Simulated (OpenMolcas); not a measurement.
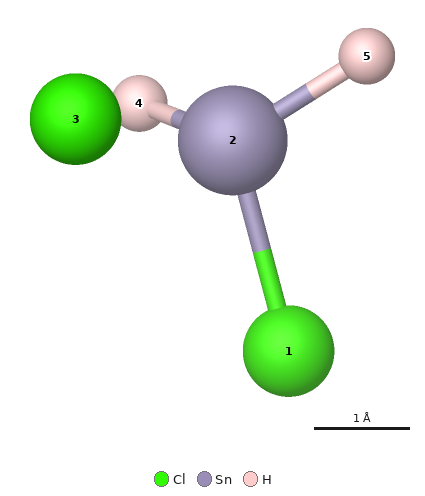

**Figure 1.** The input geometry (ball-and-stick view, seen at a tilt; atoms are numbered from 1 in the order of the input). Sticks mark near contacts.

Single-point calculation of SnH$_{2}$Cl$_{2}$

SnH$_{2}$Cl$_{2}$, computed with MC-PDFT (ftPBE)/def2-SVPD (OpenMolcas 26.06).

A bond length was changed on purpose from its optimised value.

The input
```
>>> EXPORT MOLCAS_PRINT=2
&gateway
baslib=$CurrDir
coord
5
angstrom
Cl      -1.662464      -0.745706       1.744232
Sn       0.325236      -0.522406       0.576332
Cl      -0.250400       1.295500      -1.753900
H        0.735036      -2.045806      -0.044368
H        1.433836       0.266794       1.587132
basis=def2-SVPD
group=NoSym
&seward
&rasscf
fileorb=$CurrDir/step2.RasOrb
spin=1
nactel=6 0 0
inactive=26
ras2=5
orblisting=Nothing
orbappear=Compact
&mcpdft
ksdft=FT:PBE
```

Machine: 1 thread of AMD EPYC (Zen 3), 192 GiB of memory available, shared host.

Launched with:
```bash
export MOLCAS_MEM=1860
pymolcas step8.inp > step8.log
```

Output
```
--- Start Module: gateway ---

                                              &GATEWAY

                       available to each process: 1.9 GB of memory, 1 thread

 Basis Set     1 Label: CL.DEF2-SVPD
 Basis set is read from library:.
 basistype.tbl is not found

 Basis Set     2 Label: SN.DEF2-SVPD
 Basis set is read from library:.
 basistype.tbl is not found

 Basis Set     3 Label: CL.DEF2-SVPD
 Basis set is read from library:.
 basistype.tbl is not found

 Basis Set     4 Label: H.DEF2-SVPD
 Basis set is read from library:.
 basistype.tbl is not found

++    Symmetry information:
      ---------------------

                    Character Table for C1

                             E
                    a        1  x, y, xy, Rz, z, xz, Ry, yz, Rx, I
--

++    Basis set information:
      ----------------------

      Basis set label: CL.DEF2-SVPD.........

      Electronic valence basis set:
      ------------------
      Associated Effective Charge  17.000000 au
      Associated Actual Charge     17.000000 au
      Nuclear Model: Point charge

      Shell  nPrim  nBasis  Cartesian Spherical Contaminant
         s      11       5        X
         p       8       4        X
         d       2       2                 X

      Basis set label: SN.DEF2-SVPD....ECP.....

      Electronic valence basis set:
      ------------------
      Associated Effective Charge  22.000000 au
      Associated Actual Charge     50.000000 au
      Nuclear Model: Point charge

      Shell  nPrim  nBasis  Cartesian Spherical Contaminant
         s      11       5        X
         p       7       4        X
         d       7       3                 X

      Pseudo Potential specification:
      =======================================

      Number of Core Electrons:  28

      Potential  nTerms
           H       2
         s-H       4
         p-H       6
         d-H       6

      Effective Core Potential specification:
      =======================================

      Basis set label: CL.DEF2-SVPD.........

      Electronic valence basis set:
      ------------------
      Associated Effective Charge  17.000000 au
      Associated Actual Charge     17.000000 au
      Nuclear Model: Point charge

      Shell  nPrim  nBasis  Cartesian Spherical Contaminant
         s      11       5        X
         p       8       4        X
         d       2       2                 X

      Basis set label: H.DEF2-SVPD.........

      Electronic valence basis set:
      ------------------
      Associated Effective Charge   1.000000 au
      Associated Actual Charge      1.000000 au
      Nuclear Model: Point charge

      Shell  nPrim  nBasis  Cartesian Spherical Contaminant
         s       4       2        X
         p       2       2        X
--

++    Molecular structure info:
      -------------------------

                    ************************************************
                    **** Cartesian Coordinates / bohr, angstrom ****
                    ************************************************

     Center  Label                x              y              z                     x              y              z
        1      CL1             -3.141602      -1.409180       3.296121             -1.662464      -0.745706       1.744232
        2      SN2              0.614607      -0.987204       1.089110              0.325236      -0.522406       0.576332
        3      CL3             -0.473187       2.448140      -3.314391             -0.250400       1.295500      -1.753900
        4      H4               1.389017      -3.866013      -0.083843              0.735036      -2.045806      -0.044368
        5      H5               2.709557       0.504168       2.999245              1.433836       0.266794       1.587132

                    ***************************************
                    *    InterNuclear Distances / bohr    *
                    ***************************************

               1 CL1           2 SN2           3 CL3           4 H4            5 H5
    1 CL1      0.000000
    2 SN2      4.376993        0.000000
    3 CL3      8.105444        5.689965        0.000000
    4 H4       6.163334        3.203603        7.332992        0.000000
    5 H5       6.163205        3.203377        7.332863        5.508878        0.000000

                    *******************************************
                    *    InterNuclear Distances / angstrom    *
                    *******************************************

               1 CL1           2 SN2           3 CL3           4 H4            5 H5
    1 CL1      0.000000
    2 SN2      2.316205        0.000000
    3 CL3      4.289216        3.011000        0.000000
    4 H4       3.261496        1.695273        3.880452        0.000000
    5 H5       3.261428        1.695154        3.880384        2.915173        0.000000
--

            Nuclear Potential Energy            210.90131799 au

--- Stop Module: gateway /rc=_RC_ALL_IS_WELL_ ---

--- Start Module: seward ---

                                              &SEWARD

                       available to each process: 1.9 GB of memory, 1 thread

               SEWARD will generate:
                  Multipole Moment integrals up to order  2
                  Kinetic Energy integrals
                  Nuclear Attraction integrals (point charge)
                  One-Electron Hamiltonian integrals modified with ECP contributions
                  Velocity integrals
                  Pseudo Potential integrals
                  Orbital angular momentum around ( -0.2532  -0.4453   0.6926 )
                  Velocity quadrupole around ( -0.2532  -0.4453   0.6926 )
                  Two-Electron Repulsion integrals

                   Integrals are discarded if absolute value <: 1.00E-14
                   Integral cutoff threshold is set to       <: 1.00E-16

            Nuclear Potential Energy            210.90131799 au

      Basis set specifications :
      Symmetry species         a
      Basis functions          102

--- Stop Module: seward /rc=_RC_ALL_IS_WELL_ ---
--- Module seward spent 5 seconds ---

--- Start Module: rasscf ---

                                              &RASSCF

                       available to each process: 1.9 GB of memory, 1 thread

      Header of the ONEINT file:
      --------------------------

      OrdInt status: non-squared

      Cartesian coordinates in angstrom:
      -----------------------------------------------------
      No.  Label        X            Y            Z
      -----------------------------------------------------
       1   CL1       -1.66246400  -0.74570600   1.74423200
       2   SN2        0.32523600  -0.52240600   0.57633200
       3   CL3       -0.25040000   1.29550000  -1.75390000
       4   H4         0.73503600  -2.04580600  -0.04436800
       5   H5         1.43383600   0.26679400   1.58713200
      -----------------------------------------------------
      Nuclear repulsion energy =  210.90131799

++    Wave function specifications:
      -----------------------------

      Number of closed shell electrons          52
      Number of electrons in active shells       6
      Max number of holes in RAS1 space          0
      Max nr of electrons in RAS3 space          0
      Number of inactive orbitals               26
      Number of active orbitals                  5
      Number of secondary orbitals              71
      Spin quantum number                      0.0
      State symmetry                             1
--

++    Orbital specifications:
      -----------------------

      Symmetry species                           1
                                                 a
      Frozen orbitals                            0
      Inactive orbitals                         26
      Active orbitals                            5
      RAS1 orbitals                              0
      RAS2 orbitals                              5
      RAS3 orbitals                              0
      Secondary orbitals                        71
      Deleted orbitals                           0
      Number of basis functions                102
--

++    CI expansion specifications:
      ----------------------------

      Number of CSFs                            50
      Number of spin combinations               55
      Number of determinants                   100
      Number of root(s) required                 1
      Root chosen for geometry opt.              1
      CI root used                               1

      highest root included in the CI            1
      max. size of the explicit Hamiltonian     50
--

++    Optimization specifications:
      ----------------------------

      RASSCF algorithm: Conventional
      Maximum number of macro iterations       200
      Maximum number of SX iterations          100
      Threshold for RASSCF energy            1.000E-08
      Threshold for max MO rotation          1.000E-01
      Threshold for max BLB element          1.000E-04
      Level shift parameter                  5.000E-01
      Make Quasi-Newton update
--

      The MO-coefficients are taken from the file:
      step2.RasOrb
      Title: RASSCF average (pseudo-natural) orbitals

      Total molecular charge    0.00

      ************************************************************************************************************************
      *                                            Wave function control section                                             *
      ************************************************************************************************************************

                                         RASSCF iterations: Energy and convergence statistics
                                         ----------------------------------------------------

          iter iter root      energy       change     param      element    value   shift minimum  type update hh:mm:ss
 Nr of preliminary CI iterations:   1
      Total energies have been shifted. Add                -1000.00 au
        1   1    5    1  -133.29114613    0.00E+00   6.64E-05   26  30 1  8.57E-06   0.05   0.00    SX    NO    0:00:01
        2   1    5    1  -133.29114614   -1.60E-09   5.87E-05   26  30 1  6.01E-06   0.05   0.00    SX    NO    0:00:00
        3   1    4    1  -133.29114614   -7.79E-10   5.92E-05   26  30 1  4.15E-06   0.05   0.00    SX    NO    0:00:00
        4   1    4    1  -133.29114614   -5.62E-10   5.88E-05   26  30 1  2.94E-06   0.05   0.00    SX    NO    0:00:00
      Convergence after  4 iterations
        5   1    4    1  -133.29114614   -4.71E-10   5.88E-05   26  30 1  2.15E-06   0.05   0.00    SX    NO    0:00:00

      ************************************************************************************************************************
                                                      Wave function printout:
                       occupation of active orbitals, and spin coupling of open shells (u,d: Spin up or down)
      ************************************************************************************************************************

      Note: transformation to natural orbitals
      has been made, which may change the order of the CSFs.

      printout of CI-coefficients larger than  0.05 for root  1
      energy=   -1133.291146
      conf/sym  11111     Coeff  Weight
             1  22200  -0.98352 0.96731
            19  u2udd   0.06426 0.00413
            35  02220   0.14843 0.02203

      Natural orbitals and occupation numbers for root  1
      sym 1:   1.947592   1.997913   1.988667   0.052232   0.013596

      ************************************************************************************************************************
      *                                                    Final results                                                     *
      ************************************************************************************************************************

++    Final optimization conditions:
      ------------------------------

      Average CI energy                           -1133.29114614
      RASSCF energy for state  1                  -1133.29114614
      Super-CI energy                                -0.00000000
      RASSCF energy change                           -0.00000000
      Max change in MO coefficients              -3.601E-05
      Max non-diagonal density matrix element     5.882E-05
      Maximum BLB matrix element                  2.147E-06
      (orbital pair  26,  30 in symmetry   1)
      Norm of electronic gradient            4.082E-06
--

      Final state energy(ies):
      ------------------------

::    RASSCF root number  1 Total energy:  -1133.29114614
      Von Neumann Entropy (Root   1) =  0.23325

      Mulliken population analysis for root number:  1
      -----------------------------------------------

++    Molecular charges:
      ------------------

      Mulliken charges per centre
      ---------------------------

                CL1     SN2     CL3     H4      H5
      Total   17.6312 20.6190 17.5252  1.1123  1.1123

      N-E     -0.6312  1.3810 -0.5252 -0.1123 -0.1123

      Total electronic charge=   58.000000

      Total            charge=   -0.000000
--

      Expectation values of various properties for root number:  1
      -----------------------------------------------------------

++    Molecular properties:
      ---------------------

      Charge (e):
                      =   -0.0000
      Dipole Moment (debye):
      Origin of the operator (angstrom)=   -0.1340   -0.2356    0.3665
                   X=  2.8775E+00               Y= -2.7690E+00               Z=  2.6929E+00           Total=  4.8166E+00
      Quadrupole Moment (debye*angstrom):
      Origin of the operator (angstrom)=   -0.1340   -0.2356    0.3665
                  XX= -5.2203E+01              XY= -1.2840E+00              XZ=  1.9485E+00              YY= -5.4841E+01
                  YZ=  4.7026E+00              ZZ= -5.9412E+01
      In traceless form (debye*angstrom)
                  XX=  4.9237E+00              XY= -1.9260E+00              XZ=  2.9227E+00              YY=  9.6645E-01
                  YZ=  7.0539E+00              ZZ= -5.8901E+00
--

      Average orbitals are written to the RASORB file
      Natural orbitals for root   1 are written to the RASORB.1 file
      Spin density orbitals for root   1 are written to the SPDORB.1 file

--- Stop Module: rasscf /rc=_RC_ALL_IS_WELL_ ---
--- Module rasscf spent 7 seconds ---

--- Start Module: mcpdft ---

                                              &MCPDFT

                       available to each process: 1.9 GB of memory, 1 thread

 ###############################################################################
 ###    WARNING: Deprecation warning: KSDF should be replaced                ###
 ###    with FUNC keyword                                                    ###
 ###############################################################################

++    Wave function specifications:
      -----------------------------

      Number of closed shell electrons          52
      Number of electrons in active shells       6
      Max number of holes in RAS1 space          0
      Max nr of electrons in RAS3 space          0
      Number of inactive orbitals               26
      Number of active orbitals                  5
      Number of secondary orbitals              71
      Spin quantum number                      0.0
      State symmetry                             1
      Number of CSFs                            50
      Number of RASSCF root(s) available         1
--

++    Orbital specifications:
      -----------------------

      Symmetry species                           1
                                                 a
      Frozen orbitals                            0
      Inactive orbitals                         26
      Active orbitals                            5
      RAS1 orbitals                              0
      RAS2 orbitals                              5
      RAS3 orbitals                              0
      Secondary orbitals                        71
      Deleted orbitals                           0
      Number of basis functions                102
--

++    MCPDFT specifications:
      ----------------------

      Cholesky decomposition                     Off
      Type of calculation                        MC-PDFT
      On-Top Functional                          FT:PBE
      Exchange scaling factor                    1.00
      Correlation scaling factor                 1.00
      Wave function energy weight                0.00
--

      Numerical integration parameters
      --------------------------------
      Radial quadrature type:                         MHL
      Size of radial grid:                            75
      Lebedev angular grid:                           29
      Angular grid pruned with the crowding factor:  3.00E+00
                                 and fading factor:  6.00E+00
      Screening threshold for integral computation:   1.00E-11
      Radial quadrature accuracy:                     1.00E-25
      Maximum batch size:                             128
      AO values are stored on disk

++    DFT functional specifications:
      ------------------------------
      Using Libxc version: 6.2.2
      Please cite the following reference:
      S. Lehtola, C. Steigemann, M. J.T. Oliveira, and M. A.L. Marques.,  SoftwareX 7, 1–5 (2018) doi:10.1016/j.softx.2017.11.002

      * Perdew, Burke & Ernzerhof
        - J. P. Perdew, K. Burke, and M. Ernzerhof.,  Phys. Rev. Lett. 77, 3865 (1996) doi:10.1103/PhysRevLett.77.3865
        - J. P. Perdew, K. Burke, and M. Ernzerhof.,  Phys. Rev. Lett. 78, 1396 (1997) doi:10.1103/PhysRevLett.78.1396
      * Perdew, Burke & Ernzerhof
        - J. P. Perdew, K. Burke, and M. Ernzerhof.,  Phys. Rev. Lett. 77, 3865 (1996) doi:10.1103/PhysRevLett.77.3865
        - J. P. Perdew, K. Burke, and M. Ernzerhof.,  Phys. Rev. Lett. 78, 1396 (1997) doi:10.1103/PhysRevLett.78.1396
--
   File JOBOLD not found -- use JOBIPH.
      The MO-coefficients are taken from the file:
      JOBIPH
 Reference MC-SCF energies taken from JOBIPH

++    MC-PDFT RESULTS, STATE 0001
      ---------------------------

      MCSCF reference energy                                            -1133.29114614

      Integrated total density:                                                 58.000
      Integrated alpha density before functional transformation:                29.000
      Integrated  beta density before functional transformation:                29.000
      Integrated alpha density  after functional transformation:                33.099
      Integrated  beta density  after functional transformation:                24.900
      Integrated alpha tau     before functional transformation:                 0.000
      Integrated  beta tau     before functional transformation:                 0.000
      Integrated alpha tau      after functional transformation:                 0.000
      Integrated  beta tau      after functional transformation:                 0.000
      NOTE:
      Densities after transformation are intermediate quantities
      and should not be interpreted as real spin densities

      Exchange energy scaling factor                                          1.000000
      Correlation energy scaling factor                                       1.000000

      Integrated alpha exchange energy                                      -42.694973
      Integrated beta  exchange energy                                      -30.081517
      Integrated  correlation   energy                                       -2.343510

      Nuclear Repulsion energy                                            210.90131799
      CASSCF contribution energy                                        -1060.33446685
      On-top energy                                                       -75.12000057

      Total MCPDFT energy for state   1                                 -1135.45446742
--

::    MCPDFT root number  1 Total energy:  -1135.45446742

--- Stop Module: mcpdft /rc=_RC_ALL_IS_WELL_ ---
--- Module mcpdft spent 2 seconds ---

.##################.
.# Happy landing! #.
.##################.

    Timing: Wall=16.42 User=12.53 System=3.77
```

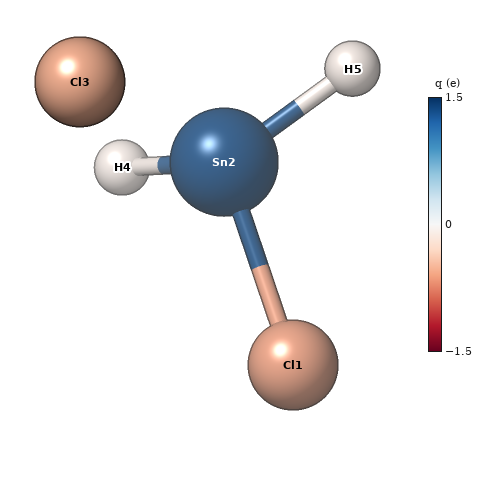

**Figure 2.** Mulliken charges, as the colour of each atom (ball-and-stick view, seen at a tilt; atoms are numbered from 1 in the order of the input). By element: Cl −0.63 to −0.53, Sn +1.38 and H −0.11 e.

Summary

| quantity | value |
| --- | --- |
| outcome | converged |
| total energy | −1135.454467 hartree |
| basis functions | 102 |
| dipole moment | 4.82 debye |
| wall time | 17 s |
| peak memory | 0.57 GiB |
